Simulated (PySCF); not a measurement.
# 1-Butene: NMR shifts and electronic excitations at several levels of theory, part 2 of 3

PySCF 2.14.0. Atoms count from 0.

### Step 6. NMR shieldings: PBE0/IGLO-III

Job settings and geometry (Å):

```
{"job": {"kind": "nmr", "xc": "PBE0", "basis": "IGLO-III", "pop": true}, "charge": 0, "multiplicity": 1}
C      1.937234     0.430223     0.421026
C      0.657848     0.701089     0.159322
C     -0.282004    -0.183628    -0.597967
C     -1.520658    -0.563550     0.207594
H      2.404557    -0.498303     0.076197
H      2.567254     1.123536     0.984752
H      0.231332     1.643132     0.530875
H     -0.600527     0.338582    -1.518883
H      0.250711    -1.091333    -0.926535
H     -1.245370    -1.120886     1.116477
H     -2.204307    -1.192236    -0.382663
H     -2.080623     0.330644     0.524914
```

Level: GIAO PBE0/IGLO-III NMR shielding, non-relativistic, gas phase.

What it wrote:

```text
coarse grid: 9304 points
cycle   1  E = -157.0449839771  dE =  1.541e-01  |g| = 3.649e-01  |ddm| = 2.007e+00
cycle   2  E = -157.0407041280  dE =  4.280e-03  |g| = 3.906e-01  |ddm| = 4.635e-01
cycle   3  E = -157.0811550324  dE = -4.045e-02  |g| = 2.484e-02  |ddm| = 2.269e-01
cycle   4  E = -157.0811728518  dE = -1.782e-05  |g| = 2.263e-02  |ddm| = 2.293e-02
cycle   5  E = -157.0812933753  dE = -1.205e-04  |g| = 5.621e-03  |ddm| = 1.203e-02
cycle   6  E = -157.0813011179  dE = -7.743e-06  |g| = 9.711e-04  |ddm| = 3.093e-03
final grid: 87808 points
cycle   7  E = -157.0797151383  dE = -6.681e-05  |g| = 7.122e-03  |ddm| = 5.292e-02
cycle   8  E = -157.0797123296  dE =  2.809e-06  |g| = 7.762e-03  |ddm| = 8.833e-03
cycle   9  E = -157.0797276986  dE = -1.537e-05  |g| = 5.039e-04  |ddm| = 4.163e-03
cycle  10  E = -157.0797277227  dE = -2.402e-08  |g| = 3.963e-04  |ddm| = 4.231e-04
cycle  11  E = -157.0797277616  dE = -3.889e-08  |g| = 6.706e-05  |ddm| = 1.988e-04
cycle  12  E = -157.0797277626  dE = -1.004e-09  |g| = 1.946e-05  |ddm| = 4.330e-05
cycle  13  E = -157.0797277627  dE = -9.180e-11  |g| = 2.490e-06  |ddm| = 1.089e-05
converged SCF energy = -157.0797277627

GIAO shielding tensors (ppm)
atom      isotropic    diamagn.    paramagn.     s11        s22        s33       span
  0 C       61.394     253.559    -192.165    -51.791     83.389    152.583    204.373
  1 C       29.481     252.905    -223.424    -97.839     37.508    148.774    246.613
  2 C      150.401     247.294     -96.893    139.565    144.446    167.191     27.626
  3 C      167.347     246.388     -79.042    156.923    161.320    183.798     26.875
  4 H       26.098      31.559      -5.461     23.058     25.637     29.599      6.541
  5 H       26.215      29.685      -3.469     23.626     25.240     29.780      6.155
  6 H       25.241      31.451      -6.211     22.719     24.796     28.207      5.489
  7 H       29.127      29.967      -0.840     25.104     28.076     34.201      9.096
  8 H       29.320      31.481      -2.161     25.696     28.946     33.318      7.621
  9 H       30.573      29.719       0.854     26.954     28.820     35.943      8.989
 10 H       30.237      28.060       2.177     26.226     27.777     36.707     10.481
 11 H       30.374      29.475       0.899     26.740     28.513     35.870      9.130
```

Run time: 15 s. Hardware: 1 thread of Arm Neoverse V2, shared host; peak memory 0.8 GiB.

Key values: δ C1 154.3, C0 122.4, C2 33.4, C3 16.4, H6 6.13, H4 5.28 ppm.

### Step 7. NMR shieldings: PBE0/pcSseg-0

The job, as its differences from that of step 6:

```diff
@@ -1,2 +1,2 @@
-{"job": {"kind": "nmr", "xc": "PBE0", "basis": "IGLO-III", "pop": true}, "charge": 0, "multiplicity": 1}
+{"job": {"kind": "nmr", "xc": "PBE0", "basis": "pcSseg-0", "pop": true}, "charge": 0, "multiplicity": 1}
 C      1.937234     0.430223     0.421026
```

Level: GIAO PBE0/pcSseg-0 NMR shielding, non-relativistic, gas phase.

What it wrote:

```text
coarse grid: 9304 points
cycle   1  E = -156.6721854140  dE =  1.203e-01  |g| = 2.440e-01  |ddm| = 3.063e+00
cycle   2  E = -156.6744954111  dE = -2.310e-03  |g| = 2.355e-01  |ddm| = 5.330e-01
cycle   3  E = -156.6890670143  dE = -1.457e-02  |g| = 1.311e-02  |ddm| = 2.486e-01
cycle   4  E = -156.6890734304  dE = -6.416e-06  |g| = 1.245e-02  |ddm| = 2.687e-02
cycle   5  E = -156.6891115370  dE = -3.811e-05  |g| = 2.526e-03  |ddm| = 1.372e-02
cycle   6  E = -156.6891131589  dE = -1.622e-06  |g| = 5.085e-04  |ddm| = 3.053e-03
final grid: 87808 points
cycle   7  E = -156.6688868761  dE = -1.474e-05  |g| = 4.796e-03  |ddm| = 1.858e-02
cycle   8  E = -156.6688861264  dE =  7.497e-07  |g| = 5.125e-03  |ddm| = 1.064e-02
cycle   9  E = -156.6688928636  dE = -6.737e-06  |g| = 7.238e-04  |ddm| = 5.738e-03
cycle  10  E = -156.6688930012  dE = -1.376e-07  |g| = 9.130e-05  |ddm| = 7.828e-04
cycle  11  E = -156.6688930029  dE = -1.702e-09  |g| = 4.363e-05  |ddm| = 1.275e-04
cycle  12  E = -156.6688930034  dE = -4.801e-10  |g| = 3.663e-06  |ddm| = 4.949e-05
converged SCF energy = -156.6688930034

GIAO shielding tensors (ppm)
atom      isotropic    diamagn.    paramagn.     s11        s22        s33       span
  0 C       64.128     256.735    -192.607    -52.385     83.569    161.200    213.585
  1 C       41.628     259.381    -217.753    -85.427     47.624    162.687    248.114
  2 C      162.043     245.825     -83.783    150.230    155.650    180.247     30.017
  3 C      176.375     246.413     -70.038    166.760    170.386    191.979     25.219
  4 H       27.299      30.716      -3.417     24.280     26.907     30.710      6.430
  5 H       27.486      28.964      -1.478     24.748     26.949     30.762      6.015
  6 H       26.994      30.861      -3.867     25.110     26.499     29.373      4.263
  7 H       30.658      30.742      -0.084     26.214     29.429     36.332     10.117
  8 H       30.913      31.682      -0.769     26.867     30.500     35.373      8.506
  9 H       31.759      29.181       2.578     27.885     30.064     37.329      9.445
 10 H       31.589      29.489       2.100     27.328     28.929     38.509     11.181
 11 H       31.655      29.446       2.208     27.770     29.885     37.309      9.540
```

It took 2.3 s on 1 thread of Arm Neoverse V2, shared host; peak memory 0.44 GiB.

This run: δ C1 151.9, C0 129.4, C2 31.5, C3 17.1, H6 5.84, H4 5.53 ppm.

### Step 8. TDDFT and polarisability: HF/def2-SVPD

The job, as its differences from that of step 7:

```diff
@@ -1,2 +1,2 @@
-{"job": {"kind": "nmr", "xc": "PBE0", "basis": "pcSseg-0", "pop": true}, "charge": 0, "multiplicity": 1}
+{"job": {"kind": "uv", "xc": "HF", "basis": "def2-SVPD", "ip": true}, "charge": 0, "multiplicity": 1}
 C      1.937234     0.430223     0.421026
```

Level: TDDFT HF/def2-SVPD, vertical, gas phase, core orbitals frozen in the response.

What it wrote:

```text
final grid: 87808 points
cycle   1  E = -155.9561164009  dE =  4.918e-01  |g| = 3.367e-01  |ddm| = 3.855e+00
cycle   2  E = -155.9972189833  dE = -4.110e-02  |g| = 9.837e-02  |ddm| = 6.485e-01
cycle   3  E = -156.0004572517  dE = -3.238e-03  |g| = 4.242e-02  |ddm| = 2.993e-01
cycle   4  E = -156.0009836261  dE = -5.264e-04  |g| = 6.053e-03  |ddm| = 7.682e-02
cycle   5  E = -156.0009966358  dE = -1.301e-05  |g| = 1.841e-03  |ddm| = 1.936e-02
cycle   6  E = -156.0009981956  dE = -1.560e-06  |g| = 4.256e-04  |ddm| = 6.379e-03
cycle   7  E = -156.0009983043  dE = -1.088e-07  |g| = 1.052e-04  |ddm| = 2.100e-03
cycle   8  E = -156.0009983119  dE = -7.592e-09  |g| = 2.565e-05  |ddm| = 5.146e-04
cycle   9  E = -156.0009983123  dE = -3.373e-10  |g| = 7.071e-06  |ddm| = 1.094e-04
converged SCF energy = -156.0009983123

Static polarisability (au): isotropic 50.477, principal 41.970 45.017 64.444

Singlet excitations
state   eV       nm        f      main configurations
  1   7.5057    165.2   0.52566   H->L+4 0.71
  2   7.7138    160.7   0.05812   H->L 0.52, H->L+1 0.24, H->L+2 0.14
  3   8.3705    148.1   0.00077   H->L+2 0.39, H->L+1 0.32, H->L+3 0.12
  4   8.8938    139.4   0.00888   H->L+3 0.22, H->L+1 0.21, H->L+2 0.20
  5   9.2521    134.0   0.00129   H-1->L+4 0.57
  6   9.5320    130.1   0.02339   H->L+3 0.46, H->L 0.14, H->L+1 0.11
  7   9.9490    124.6   0.00764   H-4->L+4 0.17, H->L+5 0.16, H-2->L+4 0.13
  8  10.0577    123.3   0.00648   H->L+5 0.40, H->L+9 0.14
  9  10.3049    120.3   0.09285   H->L+7 0.41, H->L+8 0.25
 10  10.6347    116.6   0.02586   H->L+6 0.38, H->L+9 0.13, H-2->L 0.09

Triplet excitations (Tamm-Dancoff, eV): 3.7108 7.4202 8.2026 8.6060
Vertical ionisation energy (delta-SCF) = 8.3331 eV
```

It took 4 s on 1 thread of Arm Neoverse V2, shared host; peak memory 0.58 GiB.

Frontier orbitals and where they lie:

| orbital | eV | atoms |
| --- | --- | --- |
| HOMO−3 | -14.16 | C3 33 %, C2 27 %, H9 10 % |
| HOMO−2 | -13.20 | C2 26 %, C3 24 %, H8 10 % |
| HOMO−1 | -12.96 | C1 22 %, C2 20 %, C0 11 % |
| HOMO | -9.80 | C0 39 %, C1 36 %, C2 7 % |
| LUMO | 2.87 | C3 24 %, C0 15 %, C2 11 % |
| LUMO+1 | 3.31 | C0 33 %, H4 15 %, H5 13 % |
| LUMO+2 | 3.63 | H6 21 %, H8 15 %, C1 14 % |

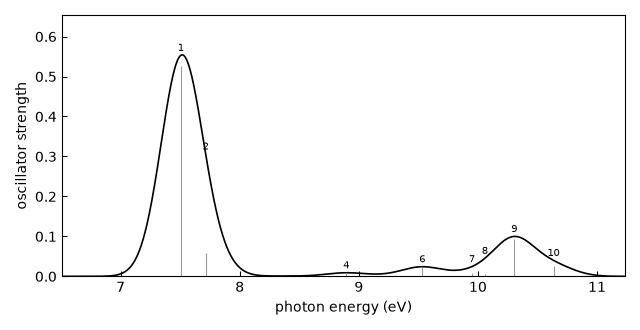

Absorption spectrum from the 10 singlet states computed; above the last one it falls off for lack of states. Lines are broadened to a width of 0.40 eV (Gaussian).

Ground-state properties from the same run:

| property | computed | measured |
| --- | --- | --- |
| dipole moment (D) | 0.40 | 0.36 |
| polarisability (Å³) | 7.48 | 7.83 |
| HOMO–LUMO gap (eV) | 12.68 | – |
| −ε(HOMO) (eV) | 9.80 | – |

Measured: gas; NIST CCCBDB Release 22 (SRD 101), experimental dipoles; gas; NIST CCCBDB Release 22 (SRD 101), experimental polarizabilities.

### Step 9. Excited states and response: LDA/def2-SVPD

The job, as its differences from that of step 8:

```diff
@@ -1,2 +1,2 @@
-{"job": {"kind": "uv", "xc": "HF", "basis": "def2-SVPD", "ip": true}, "charge": 0, "multiplicity": 1}
+{"job": {"kind": "uv", "xc": "LDA", "basis": "def2-SVPD", "ip": true}, "charge": 0, "multiplicity": 1}
 C      1.937234     0.430223     0.421026
```

Method: TDDFT LDA/def2-SVPD, vertical, gas phase, core orbitals frozen in the response.

What it wrote:

```text
coarse grid: 9304 points
cycle   1  E = -155.4828527968  dE =  4.753e-02  |g| = 5.268e-01  |ddm| = 4.892e+00
cycle   2  E = -155.3716041790  dE =  1.112e-01  |g| = 8.222e-01  |ddm| = 1.704e+00
cycle   3  E = -155.5633355976  dE = -1.917e-01  |g| = 6.819e-02  |ddm| = 1.074e+00
cycle   4  E = -155.5635287223  dE = -1.931e-04  |g| = 6.252e-02  |ddm| = 1.954e-01
cycle   5  E = -155.5645836305  dE = -1.055e-03  |g| = 1.108e-02  |ddm| = 7.665e-02
cycle   6  E = -155.5646145569  dE = -3.093e-05  |g| = 3.237e-03  |ddm| = 2.229e-02
cycle   7  E = -155.5646171632  dE = -2.606e-06  |g| = 5.690e-04  |ddm| = 5.273e-03
final grid: 87808 points
cycle   8  E = -155.6105679452  dE = -3.744e-05  |g| = 3.211e-03  |ddm| = 1.248e-01
cycle   9  E = -155.6105643233  dE =  3.622e-06  |g| = 4.833e-03  |ddm| = 1.042e-02
cycle  10  E = -155.6105707746  dE = -6.451e-06  |g| = 3.272e-04  |ddm| = 6.146e-03
cycle  11  E = -155.6105707762  dE = -1.588e-09  |g| = 3.203e-04  |ddm| = 8.713e-04
cycle  12  E = -155.6105708042  dE = -2.803e-08  |g| = 5.348e-05  |ddm| = 4.277e-04
cycle  13  E = -155.6105708049  dE = -6.642e-10  |g| = 1.918e-05  |ddm| = 9.947e-05
converged SCF energy = -155.6105708049

Static polarisability (au): isotropic 54.511, principal 45.184 49.394 68.954

Singlet excitations
state   eV       nm        f      main configurations
  1   6.6526    186.4   0.08148   H->L+1 0.85, H->L 0.14
  2   7.0380    176.2   0.17256   H->L 0.43, H-2->L 0.27, H->L+1 0.11
  3   7.1990    172.2   0.01847   H-1->L 0.81, H->L+2 0.11
  4   7.2930    170.0   0.00109   H->L+2 0.80, H-1->L 0.10, H-2->L 0.09
  5   7.3602    168.5   0.03881   H->L+3 0.46, H-2->L 0.42
  6   7.4955    165.4   0.10226   H->L+3 0.48, H-2->L 0.20, H->L 0.18
  7   7.7676    159.6   0.03435   H->L+4 0.99
  8   8.2437    150.4   0.01432   H-3->L 0.85, H-1->L+1 0.12
  9   8.3093    149.2   0.00036   H-1->L+1 0.87, H-3->L 0.11
 10   8.4329    147.0   0.00193   H-2->L+1 0.96

Triplet excitations (Tamm-Dancoff, eV): 4.7306 6.6148 6.8742 7.1195
Vertical ionisation energy (delta-SCF) = 9.8148 eV
```

Wall time 15 s (1 thread of Arm Neoverse V2, shared host); peak memory 0.44 GiB.

Key values: HOMO -6.43 eV, LUMO -0.95 eV; lowest singlet 6.65 eV.

### Step 10. Ultraviolet spectrum: PBE/def2-SVPD

The job, as its differences from that of step 9:

```diff
@@ -1,2 +1,2 @@
-{"job": {"kind": "uv", "xc": "LDA", "basis": "def2-SVPD", "ip": true}, "charge": 0, "multiplicity": 1}
+{"job": {"kind": "uv", "xc": "PBE", "basis": "def2-SVPD", "ip": true}, "charge": 0, "multiplicity": 1}
 C      1.937234     0.430223     0.421026
```

Level: TDDFT PBE/def2-SVPD, vertical, gas phase, core orbitals frozen in the response.

What it wrote:

```text
coarse grid: 9304 points
cycle   1  E = -156.7782342758  dE =  4.819e-02  |g| = 4.920e-01  |ddm| = 4.782e+00
cycle   2  E = -156.6890448894  dE =  8.919e-02  |g| = 7.477e-01  |ddm| = 1.685e+00
cycle   3  E = -156.8500136283  dE = -1.610e-01  |g| = 5.835e-02  |ddm| = 1.022e+00
cycle   4  E = -156.8501427117  dE = -1.291e-04  |g| = 5.358e-02  |ddm| = 1.681e-01
cycle   5  E = -156.8509130278  dE = -7.703e-04  |g| = 1.028e-02  |ddm| = 6.718e-02
cycle   6  E = -156.8509401793  dE = -2.715e-05  |g| = 2.913e-03  |ddm| = 1.884e-02
cycle   7  E = -156.8509422864  dE = -2.107e-06  |g| = 5.338e-04  |ddm| = 5.026e-03
final grid: 87808 points
cycle   8  E = -156.8844281537  dE = -2.347e-05  |g| = 1.108e-02  |ddm| = 1.268e-01
cycle   9  E = -156.8843824245  dE =  4.573e-05  |g| = 1.689e-02  |ddm| = 3.476e-02
cycle  10  E = -156.8844608565  dE = -7.843e-05  |g| = 2.311e-03  |ddm| = 2.174e-02
cycle  11  E = -156.8844623326  dE = -1.476e-06  |g| = 3.744e-04  |ddm| = 3.214e-03
cycle  12  E = -156.8844623682  dE = -3.564e-08  |g| = 8.701e-05  |ddm| = 6.787e-04
cycle  13  E = -156.8844623701  dE = -1.913e-09  |g| = 2.192e-05  |ddm| = 1.789e-04
cycle  14  E = -156.8844623702  dE = -1.182e-10  |g| = 5.525e-06  |ddm| = 4.808e-05
converged SCF energy = -156.8844623702

Static polarisability (au): isotropic 53.704, principal 44.401 48.607 68.103

Singlet excitations
state   eV       nm        f      main configurations
  1   6.5602    189.0   0.07017   H->L+1 0.86, H->L 0.14
  2   7.0832    175.0   0.17808   H->L 0.39, H->L+2 0.30, H->L+3 0.12
  3   7.1776    172.7   0.03275   H->L+2 0.65, H->L+3 0.19, H->L 0.09
  4   7.3445    168.8   0.03124   H->L+3 0.55, H-1->L 0.19, H-2->L 0.16
  5   7.3796    168.0   0.02375   H-1->L 0.75, H->L+3 0.10
  6   7.5598    164.0   0.07513   H-2->L 0.71, H->L 0.12
  7   7.6277    162.5   0.03554   H->L+4 0.96
  8   8.3439    148.6   0.00325   H-1->L+1 0.91, H-3->L 0.08
  9   8.4245    147.2   0.00714   H-3->L 0.81
 10   8.5036    145.8   0.00253   H-2->L+1 0.91

Triplet excitations (Tamm-Dancoff, eV): 4.4756 6.5030 6.9674 7.0379
Vertical ionisation energy (delta-SCF) = 9.5925 eV
```

Run time: 23 s. Hardware: 1 thread of Arm Neoverse V2, shared host; peak memory 0.47 GiB.

In short: HOMO -6.27 eV, LUMO -0.73 eV; lowest singlet 6.56 eV.

### Step 11. Ultraviolet spectrum: B3LYP/def2-SVPD

The job, as its differences from that of step 10:

```diff
@@ -1,2 +1,2 @@
-{"job": {"kind": "uv", "xc": "PBE", "basis": "def2-SVPD", "ip": true}, "charge": 0, "multiplicity": 1}
+{"job": {"kind": "uv", "xc": "B3LYP", "basis": "def2-SVPD", "ip": true}, "charge": 0, "multiplicity": 1}
 C      1.937234     0.430223     0.421026
```

With the program's defaults for keys left out, this is: TDDFT B3LYP/def2-SVPD, vertical, gas phase, core orbitals frozen in the response.

What it wrote:

```text
coarse grid: 9304 points
cycle   1  E = -157.0451976430  dE =  1.101e-01  |g| = 3.701e-01  |ddm| = 4.854e+00
cycle   2  E = -157.0330689905  dE =  1.213e-02  |g| = 4.309e-01  |ddm| = 1.167e+00
cycle   3  E = -157.0853386603  dE = -5.227e-02  |g| = 2.544e-02  |ddm| = 5.738e-01
cycle   4  E = -157.0853582216  dE = -1.956e-05  |g| = 2.359e-02  |ddm| = 7.993e-02
cycle   5  E = -157.0854965801  dE = -1.384e-04  |g| = 6.099e-03  |ddm| = 3.491e-02
cycle   6  E = -157.0855062160  dE = -9.636e-06  |g| = 1.148e-03  |ddm| = 9.405e-03
final grid: 87808 points
cycle   7  E = -157.1182357076  dE = -2.742e-05  |g| = 4.772e-03  |ddm| = 9.767e-02
cycle   8  E = -157.1182329962  dE =  2.711e-06  |g| = 5.765e-03  |ddm| = 1.459e-02
cycle   9  E = -157.1182418493  dE = -8.853e-06  |g| = 2.137e-04  |ddm| = 7.126e-03
cycle  10  E = -157.1182418566  dE = -7.297e-09  |g| = 1.377e-04  |ddm| = 5.899e-04
cycle  11  E = -157.1182418612  dE = -4.573e-09  |g| = 4.698e-05  |ddm| = 2.354e-04
cycle  12  E = -157.1182418617  dE = -5.307e-10  |g| = 1.495e-05  |ddm| = 7.688e-05
converged SCF energy = -157.1182418617

Static polarisability (au): isotropic 52.690, principal 43.699 47.609 66.761

Singlet excitations
state   eV       nm        f      main configurations
  1   6.9018    179.6   0.08171   H->L+1 0.76, H->L 0.20
  2   7.2674    170.6   0.30868   H->L 0.64, H->L+2 0.13, H->L+1 0.11
  3   7.4483    166.5   0.00798   H->L+2 0.66, H->L+3 0.27
  4   7.6231    162.6   0.06561   H->L+3 0.62, H->L+2 0.16, H->L+1 0.10
  5   7.8612    157.7   0.00065   H-1->L 0.95
  6   8.0052    154.9   0.02417   H->L+4 0.96
  7   8.2951    149.5   0.01013   H-2->L 0.95
  8   8.8736    139.7   0.00400   H->L+5 0.92
  9   8.9687    138.2   0.00046   H-1->L+1 0.89
 10   9.0658    136.8   0.00119   H-2->L+1 0.86

Triplet excitations (Tamm-Dancoff, eV): 4.4250 6.8147 7.3228 7.4080
Vertical ionisation energy (delta-SCF) = 9.6635 eV
```

It took 19 s on 1 thread of Arm Neoverse V2, shared host; peak memory 0.58 GiB.

In short: HOMO -7.17 eV, LUMO 0.03 eV; lowest singlet 6.90 eV.

(Part 2 of 3 ends here.)
